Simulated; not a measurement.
# Geometry relaxation of CH₅BOSSi (part 1 of 2)

System: CH₅BOSSi, SMILES O=CSB[SiH3].
Method: RKS PBE-D4/def2-SVP.

The geometry: force-field start. Figures and captions count atoms from 1; the log counts them from 0 in places.

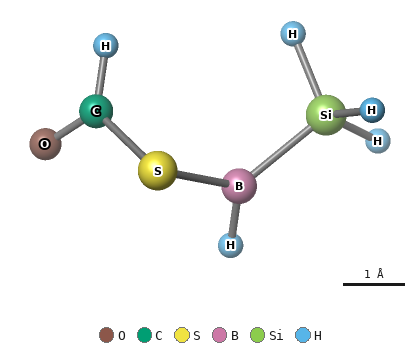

Figure 1. The structure as given in the input (ball-and-stick view, seen at a tilt). Bond lengths as drawn: B–H 1.21 Å, B–S 1.90 Å, B–Si 1.88 Å, C–H 1.10 Å, C–O 1.16 Å, C–S 1.77 Å and H–Si 1.45 to 1.50 Å.

Summary:

```csv
quantity,value
outcome,converged
total energy,−22532.4980 eV
mean-field energy,−22532.2618 eV
dispersion energy,−0.2362 eV
SCF solution under orbital rotations,stable
largest force (length of the vector) at the end,0.014 eV/Å
dipole moment,1.37 D
hardware,"4 threads of AMD EPYC, 149 GiB of memory available, shared host"
wall time,13 s (CPU time 41 s)
peak memory,0.2 GiB
```

Input:
```yaml
crystal:
  periodic: [false, false, false]
  atoms:
    - {symbol: O, position_ang: [-2.510900, 1.357100, 0.834200]}
    - {symbol: C, position_ang: [-1.375600, 1.270000, 1.068500]}
    - {symbol: S, position_ang: [-0.782300, -0.283400, 1.681400]}
    - {symbol: B, position_ang: [-0.286500, -0.913500, -0.036200]}
    - {symbol: Si, position_ang: [1.382700, -0.598200, -0.836600]}
    - {symbol: H, position_ang: [-0.693200, 2.120500, 0.914100]}
    - {symbol: H, position_ang: [-1.150900, -1.521600, -0.635100]}
    - {symbol: H, position_ang: [1.471000, -1.165900, -2.170500]}
    - {symbol: H, position_ang: [2.425100, -1.177400, 0.068900]}
    - {symbol: H, position_ang: [1.603600, 0.861200, -0.885800]}
basis:
  gaussian: {orbitals: def2-SVP}
hamiltonian: {xc: pbe, dispersion: d4}
relax: {f_tol: 0.03, max_steps: 200}
```

Launch command:
```bash
dft run in.yaml --threads 4 --pin off --events-out ev --progress --plain --max-ram 10444MiB
```

Log:
```
Functional definition: PBE
  name "PBE"
  cite "Perdew, Burke & Ernzerhof, Phys. Rev. Lett. 77, 3865 (1996) doi:10.1103/PhysRevLett.77.3865"
  parent pbe
  parameter kappa = 0.804
  parameter beta = 0.06672455060314922
  exchange = pbe_x(kappa = kappa, mu = beta*pi^2/3)
  correlation = pbe_c(beta = beta)
1146 factors; their error is unknown
mean field evaluation 1: about -22526.1962 eV, gradient 4.4e1 eV
mean field evaluation 2: about -22485.3810 eV, gradient 1.3e2 eV
mean field evaluation 4: about -22530.4318 eV, gradient 9.1e0 eV
mean field evaluation 8: about -22530.7079 eV, gradient 2.0e-1 eV
mean field evaluation 16: about -22530.6367 eV, gradient 3.5e-4 eV
mean field -22530.63671178 eV, -827.9856273437 hartree, gradient 2.2e-5 eV, S^2 0.000000; 0 other end points of the search recorded, 0 dependent functions left out
the calculation of the forces begins
reference -22530.63674492 eV, -827.9856285619 hartree; 27, 27 occupied and 76, 76 virtual orbitals, 1146 factors
relax step   1: F+E_penalty+E_count = -22530.87809576 eV  Δ(F+E_penalty+E_count) = +0.000e0 eV  max|allowed force component| = 4.283e0 eV/Å  Δτ_max = 0.0000 Å  (29 SCF iters, accepted)
these checks for a lower state are left out or cut short: starts, cluster_reference, orbital_swaps, neighbouring_geometries, increment
1146 factors; their error is unknown
mean field -22530.97060086 eV, -827.9978975412 hartree, gradient 8.9e-6 eV, S^2 0.000000; 0 other end points of the search recorded, 0 dependent functions left out
[... from here on the field's lines of each further geometry are left out, up to the last ...]
relax step   2: F+E_penalty+E_count = -22531.20847093 eV  Δ(F+E_penalty+E_count) = -3.304e-1 eV  max|allowed force component| = 2.035e0 eV/Å  Δτ_max = 0.1929 Å  (36 SCF iters, accepted)
relax step   3: F+E_penalty+E_count = -22531.31059256 eV  Δ(F+E_penalty+E_count) = -1.021e-1 eV  max|allowed force component| = 3.734e0 eV/Å  Δτ_max = 0.1931 Å  (36 SCF iters, accepted)
relax step   4: F+E_penalty+E_count = -22531.56268693 eV  Δ(F+E_penalty+E_count) = -2.521e-1 eV  max|allowed force component| = 3.055e0 eV/Å  Δτ_max = 0.1951 Å  (35 SCF iters, accepted)
relax step   5: F+E_penalty+E_count = -22531.83754800 eV  Δ(F+E_penalty+E_count) = -2.749e-1 eV  max|allowed force component| = 2.265e0 eV/Å  Δτ_max = 0.2000 Å  (31 SCF iters, accepted)
relax step   6: F+E_penalty+E_count = -22532.09725204 eV  Δ(F+E_penalty+E_count) = -2.597e-1 eV  max|allowed force component| = 1.070e0 eV/Å  Δτ_max = 0.1951 Å  (34 SCF iters, accepted)
relax step   7: F+E_penalty+E_count = -22532.26493924 eV  Δ(F+E_penalty+E_count) = -1.677e-1 eV  max|allowed force component| = 7.444e-1 eV/Å  Δτ_max = 0.1986 Å  (35 SCF iters, accepted)
relax step   8: F+E_penalty+E_count = -22532.38155554 eV  Δ(F+E_penalty+E_count) = -1.166e-1 eV  max|allowed force component| = 6.311e-1 eV/Å  Δτ_max = 0.1988 Å  (34 SCF iters, accepted)
relax step   9: F+E_penalty+E_count = -22532.36617658 eV  Δ(F+E_penalty+E_count) = +1.538e-2 eV  max|allowed force component| = 1.735e0 eV/Å  Δτ_max = 0.1920 Å  (33 SCF iters, rejected (line search))
relax step  10: F+E_penalty+E_count = -22532.42432988 eV  Δ(F+E_penalty+E_count) = -4.277e-2 eV  max|allowed force component| = 4.079e-1 eV/Å  Δτ_max = 0.0956 Å  (29 SCF iters, accepted)
relax step  11: F+E_penalty+E_count = -22532.45779028 eV  Δ(F+E_penalty+E_count) = -3.346e-2 eV  max|allowed force component| = 3.743e-1 eV/Å  Δτ_max = 0.1000 Å  (28 SCF iters, accepted)
relax step  12: F+E_penalty+E_count = -22532.48981665 eV  Δ(F+E_penalty+E_count) = -3.203e-2 eV  max|allowed force component| = 1.437e-1 eV/Å  Δτ_max = 0.1500 Å  (34 SCF iters, accepted)
relax step  13: F+E_penalty+E_count = -22532.49685842 eV  Δ(F+E_penalty+E_count) = -7.042e-3 eV  max|allowed force component| = 2.267e-2 eV/Å  Δτ_max = 0.1265 Å  (29 SCF iters, accepted)
relax step  14: F+E_penalty+E_count = -22532.48408764 eV  Δ(F+E_penalty+E_count) = +1.277e-2 eV  max|allowed force component| = 6.656e-1 eV/Å  Δτ_max = 0.1580 Å  (30 SCF iters, rejected (line search))
relax step  15: F+E_penalty+E_count = -22532.49646821 eV  Δ(F+E_penalty+E_count) = +3.902e-4 eV  max|allowed force component| = 1.972e-1 eV/Å  Δτ_max = 0.0780 Å  (29 SCF iters, rejected (line search))
relax step  16: F+E_penalty+E_count = -22532.49746320 eV  Δ(F+E_penalty+E_count) = -6.048e-4 eV  max|allowed force component| = 7.313e-2 eV/Å  Δτ_max = 0.0386 Å  (28 SCF iters, accepted)
relax step  17: F+E_penalty+E_count = -22532.49783389 eV  Δ(F+E_penalty+E_count) = -3.707e-4 eV  max|allowed force component| = 5.777e-2 eV/Å  Δτ_max = 0.0342 Å  (28 SCF iters, accepted)
relax step  18: F+E_penalty+E_count = -22532.49788988 eV  Δ(F+E_penalty+E_count) = -5.599e-5 eV  max|allowed force component| = 4.008e-2 eV/Å  Δτ_max = 0.0019 Å  (23 SCF iters, accepted)
the calculation of the forces begins
reference -22532.26178011 eV, -828.0453475035 hartree; 27, 27 occupied and 76, 76 virtual orbitals, 1146 factors
relax step  19: F+E_penalty+E_count = -22532.49794498 eV  Δ(F+E_penalty+E_count) = -5.510e-5 eV  max|allowed force component| = 1.012e-2 eV/Å  Δτ_max = 0.0074 Å  (30 SCF iters, accepted)
1146 factors; their error is unknown
mean field evaluation 160: about -22532.3277 eV, gradient 1.1e0 eV
```

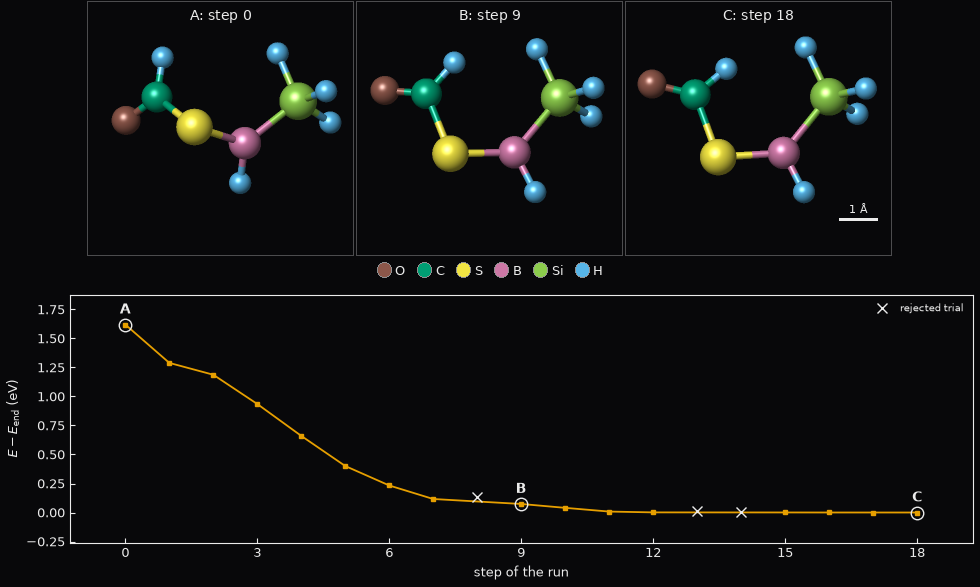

Figure 2. Frames of the relaxation (ball-and-stick view, seen on its broad side) above the curves, on which the letters mark them (the first geometry is step 0 here and step 1 in the log).

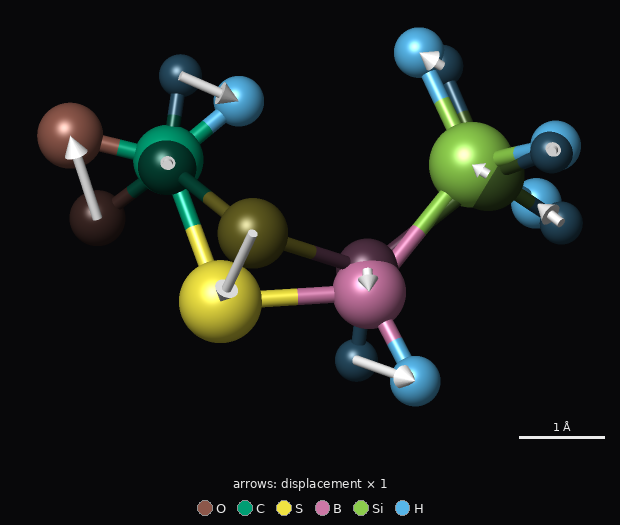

Figure 3. Start (faint) and end (solid) with the displacements as white arrows, at true length (ball-and-stick view, seen on its broad side). The two geometries are laid on each other by the best rigid fit. The energy falls by 1.620 eV in 18 geometry steps. The largest force component goes from 4.3 to 0.01 eV/Å. The line search rejected the trial steps at points 8, 13, 14 (counted from 0) and went back. The atom that moves furthest after the best rigid fit is S3 (1.28 Å). Largest moves by element: S 1.28 Å, H 1.20 Å, O 1.10 Å, B 0.29 Å, Si 0.23 Å, C 0.16 Å. Among the contacts that change: B4–Si5 1.878 → 2.022 Å, S3–B4 1.896 → 1.780 Å, C2–S3 1.772 → 1.845 Å, Si5–H8 1.452 → 1.508 Å. Among the angles that change: C2–S3–B4 93.8° → 104.4°, B4–Si5–H10 108.2° → 118.2°, S3–C2–H6 121.2° → 112.0°. (Atoms are counted from 1 in the order of the input.)

```
mean field -22532.26174742 eV, -828.0453463021 hartree, gradient 1.8e-5 eV, S^2 0.000000; 1 other end points of the search recorded, 0 dependent functions left out
the calculation of the forces begins
reference -22532.26178011 eV, -828.0453475035 hartree; 27, 27 occupied and 76, 76 virtual orbitals, 1146 factors
Total energy: -22532.49797767 eV, -828.0540276037 hartree
Atom 0 at    -2.106908     2.184314     1.404542 Å, force    -0.004656     0.009020     0.003478 eV/Å
Atom 1 at    -1.376956     1.368269     0.914806 Å, force     0.010121    -0.008027    -0.004573 eV/Å
Atom 2 at    -1.760122    -0.436018     0.914070 Å, force    -0.001499    -0.002447    -0.001348 eV/Å
Atom 3 at    -0.378511    -1.180163     0.073951 Å, force     0.001389    -0.000056     0.001657 eV/Å
Atom 4 at     1.298786    -0.407327    -0.749285 Å, force    -0.001636     0.000037    -0.000153 eV/Å
Atom 5 at    -0.396382     1.591475     0.409660 Å, force    -0.004270     0.001379     0.001439 eV/Å
Atom 6 at    -0.500093    -2.388596    -0.001086 Å, force    -0.000289    -0.000584    -0.000333 eV/Å
Atom 7 at     1.320649    -0.806701    -2.203339 Å, force     0.000231    -0.000344    -0.000595 eV/Å
Atom 8 at     2.480905    -1.060192    -0.078044 Å, force     0.000304    -0.000174     0.000226 eV/Å
Atom 9 at     1.501632     1.083738    -0.682376 Å, force     0.000305     0.001196     0.000201 eV/Å
Dipole moment:     0.217283    -0.129697    -0.132458 e Å
```

Trajectory as extended XYZ (Å, eV, eV/Å), 19 frames, from step=1 to step=19:
```
10
Properties=species:S:1:pos:R:3:forces:R:3 step=1 energy=-22530.87810
O    -2.5109    1.3571    0.8342   -4.2831   0.9440  -0.8518
C    -1.3756    1.2700    1.0685    2.2636   0.2322   0.0263
S    -0.7823   -0.2834    1.6814    1.2491  -1.6761   0.2278
B    -0.2865   -0.9135   -0.0362   -2.3230  -0.1705   1.2480
Si    1.3827   -0.5982   -0.8366    1.6082   0.3757   0.0175
H    -0.6932    2.1205    0.9141    0.9067   0.3426   0.0986
H    -1.1509   -1.5216   -0.6351   -0.1037  -0.2558   0.1840
H     1.4710   -1.1659   -2.1705    0.2196  -0.3537  -0.9284
H     2.4251   -1.1774    0.0689    0.2644  -0.0916   0.0428
H     1.6036    0.8612   -0.8858    0.1983   0.6532  -0.0648
10
Properties=species:S:1:pos:R:3:forces:R:3 step=2 energy=-22531.20847
O    -2.5774    1.5192    0.9149    1.6574  -0.4102  -0.3997
C    -1.3793    1.2640    0.9656   -2.0350   1.7139   1.1507
S    -0.8427   -0.3222    1.6533    0.1647  -0.8212  -0.4627
B    -0.3518   -0.9596   -0.0428   -1.0253  -0.3524   0.6346
Si    1.3912   -0.5744   -0.8357    0.6804   0.3715  -0.2578
H    -0.6230    2.1044    0.9630    0.1929  -0.4848  -0.6100
H    -1.1824   -1.6954   -0.5649    0.2356  -0.0670   0.1764
H     1.5455   -1.1419   -2.2037    0.0860  -0.0767  -0.2801
H     2.4699   -1.1529    0.0456   -0.0154  -0.0374   0.0478
H     1.6332    0.9076   -0.8924    0.0586   0.1644   0.0008
10
Properties=species:S:1:pos:R:3:forces:R:3 step=3 energy=-22531.31059
O    -2.5413    1.6165    0.8343    3.7338  -1.1383   1.4278
C    -1.3570    1.2901    1.1083   -2.5692   2.1200  -2.1801
S    -0.9437   -0.4180    1.6628   -0.4421  -0.0203  -0.3571
B    -0.4105   -0.9982   -0.0321   -0.4103  -0.2312   0.4077
Si    1.3658   -0.5198   -0.8358    0.1266   0.3497  -0.2891
H    -0.4930    2.0388    0.8361   -0.7455  -1.0837   0.6255
H    -1.1676   -1.8485   -0.5118    0.4462   0.0292   0.2801
H     1.5641   -1.0755   -2.2232   -0.0233   0.0433   0.0187
H     2.4487   -1.1091    0.0409   -0.1100  -0.0227   0.0417
H     1.6177    0.9725   -0.8766   -0.0063  -0.0459   0.0249
10
Properties=species:S:1:pos:R:3:forces:R:3 step=4 energy=-22531.56269
O    -2.4963    1.7165    0.8926    3.0545  -1.3413   0.6207
C    -1.3330    1.2940    1.0395   -2.1854   2.3223  -0.6403
S    -1.0171   -0.4276    1.6175   -0.4241  -0.0761  -0.8394
B    -0.4398   -1.0228   -0.0509   -0.2574  -0.5643   0.6376
Si    1.3371   -0.4852   -0.8380   -0.0244   0.3517  -0.3217
H    -0.4424    2.0065    0.8288   -0.5022  -1.0026   0.1614
H    -1.0772   -2.0132   -0.4594    0.4849   0.3493   0.3034
H     1.5549   -1.0257   -2.2295   -0.0149   0.0619   0.0324
H     2.3983   -1.0994    0.0494   -0.1214  -0.0298   0.0327
H     1.5985    1.0057   -0.8471   -0.0097  -0.0711   0.0132
```
